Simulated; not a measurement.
## CH₆BClOSi: molecular dynamics (part 1 of 2)

- system: CH₆BClOSi
- method: UKS BLYP/6-31G*

The geometry comes from this level: PBE0-D4/def2-TZVP.

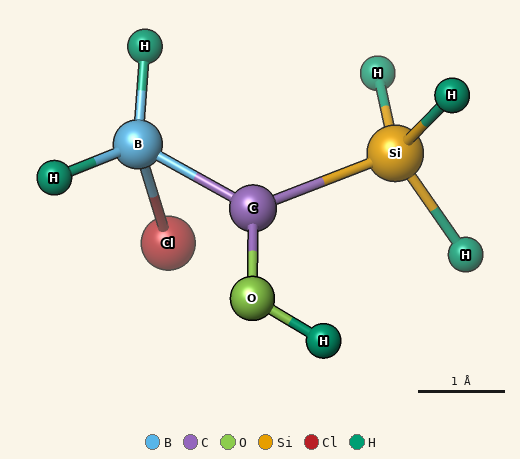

The input geometry (ball-and-stick view, seen at a tilt). Bond lengths as drawn: B–C 1.56 Å, B–Cl 1.99 Å, B–H 1.19 to 1.20 Å, C–O 1.32 Å, C–Si 1.90 Å, H–O 0.97 Å and H–Si 1.47 to 1.49 Å.

**The input**
```yaml
crystal:
  periodic: [false, false, false]
  atoms:
    - {symbol: B, position_ang: [-0.632829, 1.538413, 0.049218]}
    - {symbol: C, position_ang: [-0.396690, 0.018274, 0.333744]}
    - {symbol: O, position_ang: [-1.284703, -0.649387, 1.043719]}
    - {symbol: Si, position_ang: [1.196318, -0.860171, -0.215962]}
    - {symbol: Cl, position_ang: [-1.167430, 0.568235, -1.609313]}
    - {symbol: H, position_ang: [-1.593182, 2.042720, 0.550225]}
    - {symbol: H, position_ang: [0.335277, 2.194986, -0.206377]}
    - {symbol: H, position_ang: [-1.145991, -1.605266, 0.995824]}
    - {symbol: H, position_ang: [2.036437, -0.975408, 1.006804]}
    - {symbol: H, position_ang: [1.890756, -0.096293, -1.268937]}
    - {symbol: H, position_ang: [0.827537, -2.233301, -0.658544]}
basis:
  gaussian: {orbitals: "6-31G*"}
magnetization: {spin_polarized: true, initial_magnetization: 0}
hamiltonian: {xc: {name: BLYP}}
md: {timestep: 0.5 fs, n_steps: 50, ensemble: nve, temperature: 300, initial_velocities: maxwell_boltzmann, seed: 474}
```

Command:
```bash
dft run in.yaml --threads 4 --pin off --events-out ev --progress --plain --max-ram 10444MiB
```

**What the program printed**
```
Functional definition: BLYP
  name "BLYP"
  cite "Becke, Phys. Rev. A 38, 3098 (1988) doi:10.1103/PhysRevA.38.3098"
  cite "Lee, Yang & Parr, Phys. Rev. B 37, 785 (1988) doi:10.1103/PhysRevB.37.785"
  parameter beta = 0.0042
  parameter a = 0.04918
  parameter b = 0.132
  parameter c = 0.2533
  parameter d = 0.349
  exchange = b88_x(beta = beta)
  correlation = lyp_c(a = a, b = b, c = c, d = d)
1144 factors; their error is unknown
mean field evaluation 1: about -24249.0601 eV, gradient 3.4e1 eV
mean field evaluation 2: about -24235.3297 eV, gradient 6.6e1 eV
mean field evaluation 4: about -24254.5382 eV, gradient 5.7e0 eV
mean field evaluation 8: about -24254.6845 eV, gradient 1.2e-1 eV
mean field evaluation 16: about -24254.6046 eV, gradient 5.7e-5 eV
mean field -24254.60459489 eV, -891.3402785007 hartree, gradient 5.7e-5 eV, S^2 0.000000; 0 other end points of the search recorded, 0 dependent functions left out
the calculation of the forces begins
reference -24254.60493543 eV, -891.3402910154 hartree; 28, 28 occupied and 67, 67 virtual orbitals, 1144 factors
md step     0: t =     0.00 fs  T =   300.0 K  F+E_penalty+E_count = -24254.60459489 eV  E_kin = 0.349002 eV  conserved = -24254.25559289 eV  (29 SCF iters)
these checks for a lower state are left out or cut short: starts, cluster_reference, orbital_swaps, neighbouring_geometries, increment
1144 factors; their error is unknown
mean field -24254.61420973 eV, -891.3406318396 hartree, gradient 1.3e-5 eV, S^2 0.000000; 0 other end points of the search recorded, 0 dependent functions left out
the calculation of the forces begins
reference -24254.61455019 eV, -891.3406443512 hartree; 28, 28 occupied and 67, 67 virtual orbitals, 1144 factors
md step     1: t =     0.50 fs  T =   308.1 K  F+E_penalty+E_count = -24254.61420973 eV  E_kin = 0.358413 eV  conserved = -24254.25579629 eV  (34 SCF iters)
[... from here on the SCF iterations and repeated set-up lines of each step are left out, up to the last step ...]
md step     2: t =     1.00 fs  T =   307.9 K  F+E_penalty+E_count = -24254.61396887 eV  E_kin = 0.358137 eV  conserved = -24254.25583200 eV  (34 SCF iters)
md step     3: t =     1.50 fs  T =   298.7 K  F+E_penalty+E_count = -24254.60323921 eV  E_kin = 0.347542 eV  conserved = -24254.25569706 eV  (34 SCF iters)
md step     4: t =     2.00 fs  T =   282.5 K  F+E_penalty+E_count = -24254.58405004 eV  E_kin = 0.328601 eV  conserved = -24254.25544856 eV  (34 SCF iters)
md step     5: t =     2.50 fs  T =   262.2 K  F+E_penalty+E_count = -24254.56025045 eV  E_kin = 0.305085 eV  conserved = -24254.25516520 eV  (34 SCF iters)
md step     6: t =     3.00 fs  T =   241.9 K  F+E_penalty+E_count = -24254.53629334 eV  E_kin = 0.281376 eV  conserved = -24254.25491691 eV  (34 SCF iters)
md step     7: t =     3.50 fs  T =   224.7 K  F+E_penalty+E_count = -24254.51611331 eV  E_kin = 0.261360 eV  conserved = -24254.25475337 eV  (34 SCF iters)
md step     8: t =     4.00 fs  T =   212.8 K  F+E_penalty+E_count = -24254.50231492 eV  E_kin = 0.247614 eV  conserved = -24254.25470132 eV  (33 SCF iters)
md step     9: t =     4.50 fs  T =   207.1 K  F+E_penalty+E_count = -24254.49572535 eV  E_kin = 0.240959 eV  conserved = -24254.25476683 eV  (33 SCF iters)
md step    10: t =     5.00 fs  T =   206.6 K  F+E_penalty+E_count = -24254.49530494 eV  E_kin = 0.240372 eV  conserved = -24254.25493313 eV  (33 SCF iters)
md step    11: t =     5.50 fs  T =   209.1 K  F+E_penalty+E_count = -24254.49843734 eV  E_kin = 0.243279 eV  conserved = -24254.25515826 eV  (33 SCF iters)
md step    12: t =     6.00 fs  T =   211.7 K  F+E_penalty+E_count = -24254.50163128 eV  E_kin = 0.246257 eV  conserved = -24254.25537451 eV  (33 SCF iters)
md step    13: t =     6.50 fs  T =   211.6 K  F+E_penalty+E_count = -24254.50160815 eV  E_kin = 0.246107 eV  conserved = -24254.25550094 eV  (33 SCF iters)
md step    14: t =     7.00 fs  T =   207.2 K  F+E_penalty+E_count = -24254.49655128 eV  E_kin = 0.241075 eV  conserved = -24254.25547597 eV  (34 SCF iters)
md step    15: t =     7.50 fs  T =   199.2 K  F+E_penalty+E_count = -24254.48700660 eV  E_kin = 0.231706 eV  conserved = -24254.25530083 eV  (34 SCF iters)
md step    16: t =     8.00 fs  T =   189.7 K  F+E_penalty+E_count = -24254.47579403 eV  E_kin = 0.220733 eV  conserved = -24254.25506120 eV  (34 SCF iters)
md step    17: t =     8.50 fs  T =   182.0 K  F+E_penalty+E_count = -24254.46666029 eV  E_kin = 0.211770 eV  conserved = -24254.25488990 eV  (31 SCF iters)
md step    18: t =     9.00 fs  T =   178.3 K  F+E_penalty+E_count = -24254.46228305 eV  E_kin = 0.207407 eV  conserved = -24254.25487621 eV  (33 SCF iters)
md step    19: t =     9.50 fs  T =   178.7 K  F+E_penalty+E_count = -24254.46293095 eV  E_kin = 0.207927 eV  conserved = -24254.25500368 eV  (34 SCF iters)
md step    20: t =    10.00 fs  T =   181.8 K  F+E_penalty+E_count = -24254.46668477 eV  E_kin = 0.211510 eV  conserved = -24254.25517427 eV  (34 SCF iters)
md step    21: t =    10.50 fs  T =   185.3 K  F+E_penalty+E_count = -24254.47089004 eV  E_kin = 0.215602 eV  conserved = -24254.25528846 eV  (34 SCF iters)
md step    22: t =    11.00 fs  T =   187.7 K  F+E_penalty+E_count = -24254.47368160 eV  E_kin = 0.218378 eV  conserved = -24254.25530324 eV  (34 SCF iters)
md step    23: t =    11.50 fs  T =   188.6 K  F+E_penalty+E_count = -24254.47469378 eV  E_kin = 0.219459 eV  conserved = -24254.25523495 eV  (34 SCF iters)
md step    24: t =    12.00 fs  T =   188.9 K  F+E_penalty+E_count = -24254.47486947 eV  E_kin = 0.219741 eV  conserved = -24254.25512882 eV  (34 SCF iters)
md step    25: t =    12.50 fs  T =   189.8 K  F+E_penalty+E_count = -24254.47578443 eV  E_kin = 0.220753 eV  conserved = -24254.25503130 eV  (34 SCF iters)
md step    26: t =    13.00 fs  T =   192.5 K  F+E_penalty+E_count = -24254.47891050 eV  E_kin = 0.223933 eV  conserved = -24254.25497792 eV  (34 SCF iters)
md step    27: t =    13.50 fs  T =   197.7 K  F+E_penalty+E_count = -24254.48503951 eV  E_kin = 0.230050 eV  conserved = -24254.25498929 eV  (34 SCF iters)
md step    28: t =    14.00 fs  T =   205.3 K  F+E_penalty+E_count = -24254.49394270 eV  E_kin = 0.238872 eV  conserved = -24254.25507096 eV  (34 SCF iters)
md step    29: t =    14.50 fs  T =   214.1 K  F+E_penalty+E_count = -24254.50428550 eV  E_kin = 0.249074 eV  conserved = -24254.25521148 eV  (34 SCF iters)
md step    30: t =    15.00 fs  T =   222.2 K  F+E_penalty+E_count = -24254.51383109 eV  E_kin = 0.258452 eV  conserved = -24254.25537876 eV  (34 SCF iters)
md step    31: t =    15.50 fs  T =   227.3 K  F+E_penalty+E_count = -24254.51997641 eV  E_kin = 0.264457 eV  conserved = -24254.25551943 eV  (34 SCF iters)
md step    32: t =    16.00 fs  T =   227.8 K  F+E_penalty+E_count = -24254.52060982 eV  E_kin = 0.265042 eV  conserved = -24254.25556818 eV  (34 SCF iters)
md step    33: t =    16.50 fs  T =   223.2 K  F+E_penalty+E_count = -24254.51511180 eV  E_kin = 0.259635 eV  conserved = -24254.25547710 eV  (34 SCF iters)
md step    34: t =    17.00 fs  T =   214.7 K  F+E_penalty+E_count = -24254.50504476 eV  E_kin = 0.249789 eV  conserved = -24254.25525603 eV  (34 SCF iters)
md step    35: t =    17.50 fs  T =   205.4 K  F+E_penalty+E_count = -24254.49392292 eV  E_kin = 0.238925 eV  conserved = -24254.25499819 eV  (34 SCF iters)
md step    36: t =    18.00 fs  T =   198.5 K  F+E_penalty+E_count = -24254.48574664 eV  E_kin = 0.230902 eV  conserved = -24254.25484461 eV  (30 SCF iters)
md step    37: t =    18.50 fs  T =   196.0 K  F+E_penalty+E_count = -24254.48287284 eV  E_kin = 0.227981 eV  conserved = -24254.25489182 eV  (26 SCF iters)
md step    38: t =    19.00 fs  T =   197.3 K  F+E_penalty+E_count = -24254.48459127 eV  E_kin = 0.229478 eV  conserved = -24254.25511352 eV  (34 SCF iters)
md step    39: t =    19.50 fs  T =   199.5 K  F+E_penalty+E_count = -24254.48751448 eV  E_kin = 0.232135 eV  conserved = -24254.25537938 eV  (34 SCF iters)
md step    40: t =    20.00 fs  T =   199.4 K  F+E_penalty+E_count = -24254.48753041 eV  E_kin = 0.231983 eV  conserved = -24254.25554726 eV  (34 SCF iters)
md step    41: t =    20.50 fs  T =   194.6 K  F+E_penalty+E_count = -24254.48196613 eV  E_kin = 0.226420 eV  conserved = -24254.25554621 eV  (34 SCF iters)
md step    42: t =    21.00 fs  T =   185.1 K  F+E_penalty+E_count = -24254.47072907 eV  E_kin = 0.215337 eV  conserved = -24254.25539213 eV  (34 SCF iters)
md step    43: t =    21.50 fs  T =   172.8 K  F+E_penalty+E_count = -24254.45612682 eV  E_kin = 0.200971 eV  conserved = -24254.25515613 eV  (34 SCF iters)
md step    44: t =    22.00 fs  T =   160.6 K  F+E_penalty+E_count = -24254.44179754 eV  E_kin = 0.186873 eV  conserved = -24254.25492416 eV  (34 SCF iters)
md step    45: t =    22.50 fs  T =   151.8 K  F+E_penalty+E_count = -24254.43135640 eV  E_kin = 0.176585 eV  conserved = -24254.25477129 eV  (34 SCF iters)
md step    46: t =    23.00 fs  T =   148.2 K  F+E_penalty+E_count = -24254.42720307 eV  E_kin = 0.172459 eV  conserved = -24254.25474410 eV  (26 SCF iters)
md step    47: t =    23.50 fs  T =   150.4 K  F+E_penalty+E_count = -24254.42976776 eV  E_kin = 0.174914 eV  conserved = -24254.25485352 eV  (26 SCF iters)
md step    48: t =    24.00 fs  T =   156.7 K  F+E_penalty+E_count = -24254.43733508 eV  E_kin = 0.182263 eV  conserved = -24254.25507198 eV  (34 SCF iters)
md step    49: t =    24.50 fs  T =   164.3 K  F+E_penalty+E_count = -24254.44648633 eV  E_kin = 0.191149 eV  conserved = -24254.25533771 eV  (34 SCF iters)
these checks for a lower state are left out or cut short: starts, cluster_reference, orbital_swaps, neighbouring_geometries, increment
1144 factors; their error is unknown
mean field -24254.45308689 eV, -891.3347106843 hartree, gradient 1.2e-5 eV, S^2 0.000000; 0 other end points of the search recorded, 0 dependent functions left out
the calculation of the forces begins
reference -24254.45343451 eV, -891.3347234593 hartree; 28, 28 occupied and 67, 67 virtual orbitals, 1144 factors
1144 factors; their error is unknown
mean field evaluation 416: about -24254.4531 eV, gradient 5.6e-3 eV
mean field -24254.45308689 eV, -891.3347106843 hartree, gradient 1.2e-5 eV, S^2 0.000000; 1 other end points of the search recorded, 0 dependent functions left out
the calculation of the forces begins
reference -24254.45343451 eV, -891.3347234593 hartree; 28, 28 occupied and 67, 67 virtual orbitals, 1144 factors
md step    50: t =    25.00 fs  T =   169.8 K  F+E_penalty+E_count = -24254.45308689 eV  E_kin = 0.197521 eV  conserved = -24254.25556618 eV  (30 SCF iters)
```

Run time: the run behind this (11 atoms in its input) took 75 s of wall time on 4 threads of Arm Neoverse V2. The host was shared, and the program was a development build.
